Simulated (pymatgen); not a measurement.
# MgH₂: X-ray and neutron lines compared

MgH₂ (space group Pca2₁, No. 29), with a = 4.864 Å, b = 4.646 Å and c = 4.739 Å (computed by DFT). The two patterns below are simulations from the same structure, for Cu Kα radiation (1.5418 Å) and neutrons of 2.41 Å (without magnetic scattering). The axis Q = 4π sin θ/λ doesn’t depend on the wavelength, so lines of the same planes stand at the same place.

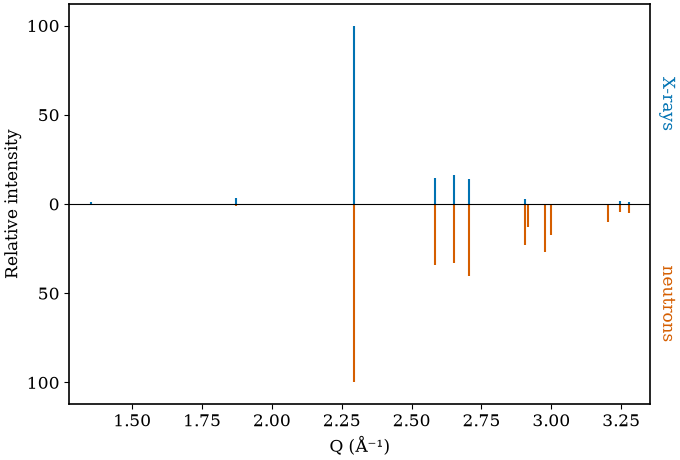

(111), at d = 2.741 Å, is the strongest line with both in the range shown. (020) goes from 14 % with X-rays to 40 % with neutrons. X-rays scatter from electrons, so Mg with 12 of them outweighs H with 1, and the atoms' scattering falls off towards high Q. Neutrons scatter from nuclei, without such a fall-off, and with scattering lengths that have nothing to do with the number of electrons: 5.4 fm for Mg and −3.7 fm for H. The negative sign of H means a phase opposite to that of the other nuclei. The X-ray pattern was computed with B factors of 0.8 to 1.3 Å², the neutron pattern with a B factor of 1.2 Å². Both patterns are scaled to their strongest line in the range shown; lines under about 0.5 % are missing. Whether MgH₂ takes this structure at room conditions isn't tested here.

What the underlying runs cost (pymatgen, MgH2), all on 1 thread of Arm Neoverse V1, shared host:

| run | wall time |
| --- | --- |
| X-ray powder pattern | 1.4 s |
| neutron powder pattern | 1.5 s |
